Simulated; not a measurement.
**Run report: C₁₂H, single-point calculation (part 1 of 2)**

- system: C₁₂H (slab, 13 atoms in the cell)
- method: DFT PBE+D3(BJ), scalar-relativistic, plane waves, PAW, PAW set soft_1, spin-polarised

The structure derives from an entry of the Crystallography Open Database. Figures and captions count atoms from 1; the log counts them from 0 in places.

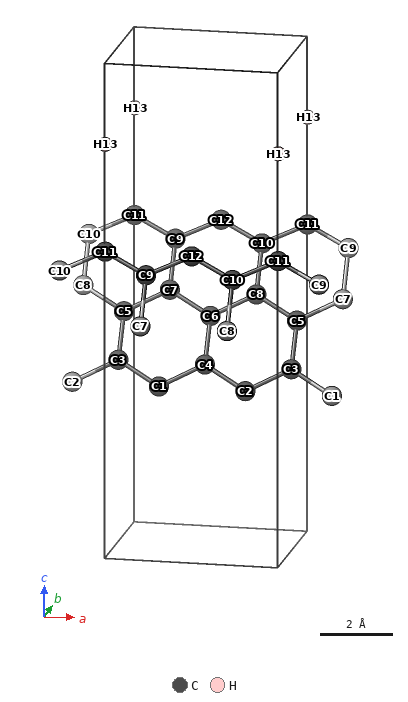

*The structure (ball-and-stick view of the cell of the calculation, with the vacuum cut short, seen slightly off an axis; neighbours outside the cell are drawn fainter; atoms are numbered from 1 in the order of the input). An atom can appear more than once, as a periodic image.*

## Summary

- outcome: converged
- electrons treated: 49
- free energy: −3014.4040 eV
- work function, top face: 4.83 eV
- work function, bottom face: 4.97 eV
- Fermi energy: −1.894 eV
- gap on the k-point mesh: 0.61 eV
- net moment of the cell: 1.00 μB
- integrated absolute moment: 6.39 μB
- work function (upper face): 4.83 eV
- largest force (length of the vector): 3.670 eV/Å
- hardware: 2 threads of Arm Neoverse V2, 24 GiB of memory available, shared host
- wall time: 41 s (CPU time 79 s)
- peak memory: 0.81 GiB

## Notes

The program warns: the exchange-correlation potential is rough where the density is thin.

## Input file
```yaml
crystal:
  lattice:
    - [4.9311586502, 0.0, 0.0]
    - [0.0, 4.0098697767, 0.0]
    - [0.0, 0.0, 21.6014232414]
  atoms:
    - { symbol: C, position: [0.25, 0.3776970832, 0.185172984] }
    - { symbol: C, position: [0.75, 0.3776970832, 0.185172984] }
    - { symbol: C, position: [0.0, 0.4720802753, 0.213042646] }
    - { symbol: C, position: [0.5, 0.4720802753, 0.213042646] }
    - { symbol: C, position: [0.0, 0.6609562027, 0.2688143161] }
    - { symbol: C, position: [0.5, 0.6609562027, 0.2688143161] }
    - { symbol: C, position: [0.25, 0.7503681903, 0.2962457608] }
    - { symbol: C, position: [0.75, 0.7503681903, 0.2962457608] }
    - { symbol: C, position: [0.25, 0.9412921293, 0.3552728042] }
    - { symbol: C, position: [0.75, 0.9412921293, 0.3552728042] }
    - { symbol: C, position: [0.0, 0.0234303656, 0.3796705036] }
    - { symbol: C, position: [0.5, 0.0234303656, 0.3796705036] }
    - { symbol: H, position: [0.0, 0.0234303656, 0.5231795662], spin: 1.0 }
basis:
  ecutwfc: 420
kpoints:
  mp_grid: { grid: [6, 7, 1] }
hamiltonian:
  xc: pbe
  pseudopotentials: { kind: paw, paw: { folder: soft_1 } }
  dispersion: d3bj
scf:
  occupations: { method: gaussian, width: 0.05 }
output:
  forces: true
  eigenvalues: true
  populations: true
  write_density: true
  write_potential: true
  elf: true
  volumetric_format: npy
magnetization:
  spin_polarized: true
efield:
  axis: 3
  dipole_correction: true
  ramp_width: 0.04
```

Launched with:
```bash
dft run input.yaml --threads 2 --pin off --max-ram 6144MiB --backend cpu --events-out ev --progress --plain --runs-dir out
```

## Output
```
Engine: dft, aarch64-unknown-linux-gnu
Pseudopotentials: kind: paw
Pseudopotential: C, paw, valence charge 4, recommended cutoff 420 eV (normal), [file]
Pseudopotential: H, paw, valence charge 1, recommended cutoff 420 eV (normal), [file]
Functional definition: PBE
  parameter kappa = 0.804
  parameter beta = 0.06672455060314922
  exchange = pbe_x(kappa = kappa, mu = beta*pi^2/3)
  correlation = pbe_c(beta = beta)
Crystal: 13 atoms, lattice volume = 427.132 Å³
Basis set: ecut = 420 eV, 8397 PW (Γ), exchange–correlation on 72×54×300 points (8 copies of the dense FFT grid, shifted against one another)
Bands: 38, of which v1, the nominal top of the filled ones, is band 25 counted from 1 (24 counted from 0)
Symmetry: 2 space group operations
k-points: 16 of 42 (time reversal used)
Non-local potential: C, projectors of the file, l = 0: 2, l = 1: 2, l = 2: 1
Non-local potential: H, projectors of the file, l = 0: 2, l = 1: 1
PAW form: soft (Blöchl's): semilocal exchange-correlation on the pseudo side does not see the compensation charge
PAW one-centre angular grid: C, 110 points (default); XC on 64 Gauss nodes
PAW one-centre angular grid: H, 110 points (default); XC on 64 Gauss nodes
Starting moments: Σ|m| = 1 μB on 1 of 13 sites
Initial wavefunctions: pseudopotential atomic-orbital guess
Functional: x = pbe(κ = 0.804, μ = 0.2195149727645171), c = pbe(β = 0.06672455060314922)
SCF iter   1: F=—  HF=-3019.904568 eV  |F-HF|=—  |Δ(HF+E_count)|=         —  Δρ=3.85e-2 (↑3.85e-2 ↓3.25e-2)  dr2=3.50e1  dr2_m=3.98e-1  M=0.098 μB ∫|m|=0.191 μB  β_m=0.30  ethr=3.10e-3  p=0.000 e·Å  D=5.62e-7 V/Å  ΔV_dip=-0.00 eV  dr2_dipole=8.36e0  V_vac-E_F(+/−)=8.61/8.61 eV  ⟨swp⟩=7.7  Hψ=6299  notcnv=0  defer=44
efield: sawtooth ramp at fractional position 0.8342 (placed from the atoms, in the widest stretch of the axis that holds none; the zero of the levels goes with the place), width 0.0400; the density the first Hamiltonian is built on has a dipole p = 0.000 e·Å; the dipole correction subtracts the counter field D = 5.62e-7 V/Å, which shifts the + side's vacuum level by -0.00 eV against the − side's; the planar-averaged density in the ramp window peaks in size at 1.4e-6 e/Å³
preconditioner: auto → LDOS  [metal: Δε(μ)=0.015 eV  Ē_g=14.138 eV  σ=0.050 eV  W_gap=0.17  n_scr=44 (ndim 8)  ℏωp=12.6 eV  f_vac=0.607  D(μ)=8.71/eV (n_scr^D=44)]
spin=Collinear: LDOS preconditioning applied to the charge; magnetization (m = ρ↑ − ρ↓) channel mixes plain (no charge-response kernel on spin).
SCF iter   2: F=—  HF=-3015.765966 eV  |F-HF|=—  |Δ(HF+E_count)|=    4.14e0  Δρ=2.16e-2 (↑2.16e-2 ↓2.08e-2)  dr2=6.85e0  dr2_m=8.69e-2  M=0.869 μB ∫|m|=1.187 μB  β_m=1.00  ethr=3.10e-3  p=0.259 e·Å  D=1.10e-1 V/Å  ΔV_dip=-2.37 eV  dr2_dipole=8.30e-2  V_vac-E_F(+/−)=5.98/8.36 eV  ⟨swp⟩=2.8  Hψ=2484  notcnv=0  defer=230  κ⁻¹=1.0e0(r=1)
SCF iter   3: F=—  HF=-3014.504538 eV  |F-HF|=—  |Δ(HF+E_count)|=    1.26e0  Δρ=1.55e-2 (↑1.55e-2 ↓1.46e-2)  dr2=3.46e0  dr2_m=1.14e-1  M=0.942 μB ∫|m|=1.939 μB  β_m=1.00  ethr=3.10e-3  p=0.229 e·Å  D=9.70e-2 V/Å  ΔV_dip=-2.09 eV  dr2_dipole=1.54e-2  V_vac-E_F(+/−)=6.01/8.11 eV  ⟨swp⟩=3.4  Hψ=2166  notcnv=0  defer=230  κ⁻¹=2.3e-2(r=2)
SCF iter   4: F=—  HF=-3013.591212 eV  |F-HF|=—  |Δ(HF+E_count)|=   9.13e-1  Δρ=9.43e-3 (↑7.23e-3 ↓9.43e-3)  dr2=8.26e-1  dr2_m=2.05e-1  M=1.235 μB ∫|m|=3.091 μB  β_m=1.00  ethr=3.10e-3  p=0.157 e·Å  D=6.66e-2 V/Å  ΔV_dip=-1.44 eV  dr2_dipole=9.28e-2  V_vac-E_F(+/−)=5.95/7.38 eV  ⟨swp⟩=2.6  Hψ=2231  notcnv=0  defer=228  κ⁻¹=3.4e-3(r=3)
SCF iter   5: F=—  HF=-3014.060074 eV  |F-HF|=—  |Δ(HF+E_count)|=   4.69e-1  Δρ=1.25e-2 (↑5.11e-3 ↓1.25e-2)  dr2=3.04e0  dr2_m=2.03e-1  M=1.304 μB ∫|m|=4.288 μB  β_m=1.20  ethr=1.69e-3  p=0.148 e·Å  D=6.25e-2 V/Å  ΔV_dip=-1.35 eV  dr2_dipole=6.25e-1  V_vac-E_F(+/−)=5.74/7.09 eV  ⟨swp⟩=2.5  Hψ=1495  notcnv=0  defer=228
Mixer restart at iter 5: flushing history
spin-set hold released at iteration 5 (site moments contracting): the magnetisation degrees of freedom join the quasi-Newton model from the next iteration; the mixer history was flushed
SCF iter   6: F=—  HF=-3014.260589 eV  |F-HF|=—  |Δ(HF+E_count)|=   2.01e-1  Δρ=9.06e-3 (↑9.06e-3 ↓6.25e-3)  dr2=8.63e-1  dr2_m=1.32e-1  M=1.051 μB ∫|m|=5.463 μB  β_m=0.53  ethr=1.69e-3  p=0.059 e·Å  D=2.49e-2 V/Å  ΔV_dip=-0.54 eV  dr2_dipole=5.06e-3  V_vac-E_F(+/−)=5.54/6.08 eV  ⟨swp⟩=3.0  Hψ=1944  notcnv=0  defer=254
density mixer auto → msr1: a metal under ldos (density of states about μ 0.72 of a free-electron gas's, 44 screened modes)
SCF iter   7: F=—  HF=-3014.298176 eV  |F-HF|=—  |Δ(HF+E_count)|=   3.76e-2  Δρ=6.50e-3 (↑6.50e-3 ↓3.19e-3)  dr2=3.06e-1  dr2_m=6.31e-2  M=1.000 μB ∫|m|=5.811 μB  β_m=0.65  ethr=1.69e-3  p=-0.014 e·Å  D=-6.08e-3 V/Å  ΔV_dip=0.13 eV  dr2_dipole=4.71e-2  V_vac-E_F(+/−)=5.25/5.12 eV  ⟨swp⟩=2.2  Hψ=1690  notcnv=0  defer=261
SCF iter   8: F=—  HF=-3014.341109 eV  |F-HF|=—  |Δ(HF+E_count)|=   4.29e-2  Δρ=4.14e-3 (↑4.14e-3 ↓2.41e-3)  dr2=1.26e-1  dr2_m=3.72e-2  M=1.000 μB ∫|m|=5.945 μB  β_m=0.83  ethr=6.25e-4  p=-0.013 e·Å  D=-5.61e-3 V/Å  ΔV_dip=0.12 eV  dr2_dipole=2.75e-2  V_vac-E_F(+/−)=5.18/5.06 eV  ⟨swp⟩=3.0  Hψ=1871  notcnv=0  defer=247
SCF iter   9: F=—  HF=-3014.383146 eV  |F-HF|=—  |Δ(HF+E_count)|=   4.20e-2  Δρ=2.85e-3 (↑2.85e-3 ↓1.13e-3)  dr2=4.96e-2  dr2_m=1.41e-2  M=1.000 μB ∫|m|=6.118 μB  β_m=0.91  ethr=2.56e-4  p=-0.003 e·Å  D=-1.16e-3 V/Å  ΔV_dip=0.03 eV  dr2_dipole=9.67e-3  V_vac-E_F(+/−)=5.07/5.05 eV  ⟨swp⟩=2.9  Hψ=1575  notcnv=0  defer=247
SCF iter  10: F=—  HF=-3014.405398 eV  |F-HF|=—  |Δ(HF+E_count)|=   2.23e-2  Δρ=1.21e-3 (↑7.81e-4 ↓1.21e-3)  dr2=1.62e-2  dr2_m=1.24e-3  M=1.000 μB ∫|m|=6.302 μB  β_m=0.81  ethr=1.01e-4  p=0.007 e·Å  D=2.89e-3 V/Å  ΔV_dip=-0.06 eV  dr2_dipole=1.06e-3  V_vac-E_F(+/−)=4.93/4.99 eV  ⟨swp⟩=2.3  Hψ=2227  notcnv=0  defer=248
SCF iter  11: F=—  HF=-3014.403825 eV  |F-HF|=—  |Δ(HF+E_count)|=   1.57e-3  Δρ=3.17e-4 (↑3.17e-4 ↓2.27e-4)  dr2=8.75e-4  dr2_m=9.72e-5  M=1.000 μB ∫|m|=6.376 μB  β_m=0.76  ethr=3.30e-5  p=0.013 e·Å  D=5.57e-3 V/Å  ΔV_dip=-0.12 eV  dr2_dipole=8.02e-8  V_vac-E_F(+/−)=4.85/4.97 eV  ⟨swp⟩=2.0  Hψ=1929  notcnv=0  defer=248
SCF iter  12: F=—  HF=-3014.403889 eV  |F-HF|=—  |Δ(HF+E_count)|=   6.44e-5  Δρ=8.24e-5 (↑8.24e-5 ↓7.77e-5)  dr2=1.63e-5  dr2_m=2.07e-5  M=1.000 μB ∫|m|=6.375 μB  β_m=0.82  ethr=1.79e-6  p=0.014 e·Å  D=5.96e-3 V/Å  ΔV_dip=-0.13 eV  dr2_dipole=3.44e-7  V_vac-E_F(+/−)=4.84/4.97 eV  ⟨swp⟩=2.0  Hψ=1797  notcnv=0  defer=248
SCF iter  13: F=—  HF=-3014.404034 eV  |F-HF|=—  |Δ(HF+E_count)|=   1.46e-4  Δρ=3.61e-5 (↑3.61e-5 ↓3.06e-5)  dr2=1.36e-5  dr2_m=2.42e-6  M=1.000 μB ∫|m|=6.383 μB  β_m=0.75  ethr=3.32e-8  p=0.015 e·Å  D=6.24e-3 V/Å  ΔV_dip=-0.13 eV  dr2_dipole=3.54e-7  V_vac-E_F(+/−)=4.83/4.97 eV  ⟨swp⟩=3.2  Hψ=2378  notcnv=0  defer=248
SCF iter  14: F=—  HF=-3014.404036 eV  |F-HF|=—  |Δ(HF+E_count)|=   1.23e-6  Δρ=1.64e-5 (↑1.49e-5 ↓1.64e-5)  dr2=1.54e-6  dr2_m=7.79e-7  M=1.000 μB ∫|m|=6.384 μB  β_m=0.80  ethr=2.77e-8  p=0.015 e·Å  D=6.22e-3 V/Å  ΔV_dip=-0.13 eV  dr2_dipole=9.59e-8  V_vac-E_F(+/−)=4.83/4.97 eV  ⟨swp⟩=2.0  Hψ=1667  notcnv=0  defer=248
SCF iter  15: F=—  HF=-3014.404037 eV  |F-HF|=—  |Δ(HF+E_count)|=   1.42e-6  Δρ=5.95e-6 (↑5.95e-6 ↓5.68e-6)  dr2=1.67e-7  dr2_m=1.13e-7  M=1.000 μB ∫|m|=6.386 μB  β_m=0.83  ethr=3.14e-9  p=0.015 e·Å  D=6.21e-3 V/Å  ΔV_dip=-0.13 eV  dr2_dipole=5.90e-9  V_vac-E_F(+/−)=4.83/4.97 eV  ⟨swp⟩=2.0  Hψ=1750  notcnv=0  defer=248
SCF iter  16: F=-3014.404037 eV  HF=-3014.404037 eV  |F-HF|=7.00e-9  |Δ(HF+E_count)|=   2.09e-7  Δρ=2.41e-6 (↑1.83e-6 ↓2.41e-6)  dr2=5.87e-8  dr2_m=8.85e-9  M=1.000 μB ∫|m|=6.386 μB  ethr=2.04e-10  p=0.015 e·Å  D=6.21e-3 V/Å  ΔV_dip=-0.13 eV  dr2_dipole=1.57e-10  V_vac-E_F(+/−)=4.83/4.97 eV  ⟨swp⟩=29.0  Hψ=13271  notcnv=0
SCF 1 converged in 16 iterations: F = -3014.404037 eV  dr2 = 5.87e-8
  greatest PAW one-centre occupation: 0.726 electrons in one spin orbital (limit 2), on the C atom at site 11 (counted from 0), in its partial waves of l = 0
```

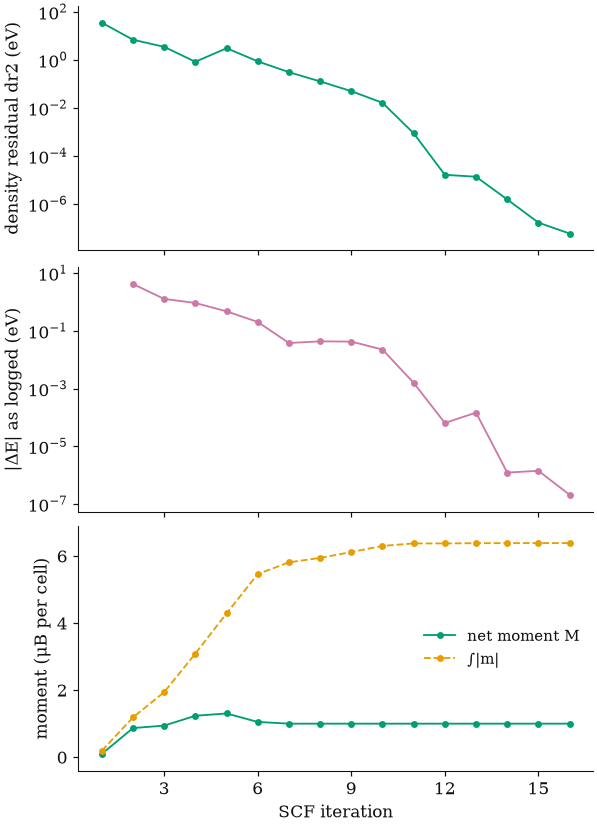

*Convergence of the self-consistent field: density residual dr2, size of the energy change and magnetic moment against the SCF iteration.*

The residual comes down, with one marked jump up, by a factor of about 4, at step 5. The net moment goes from 0.1 to 1.0 μB per cell.
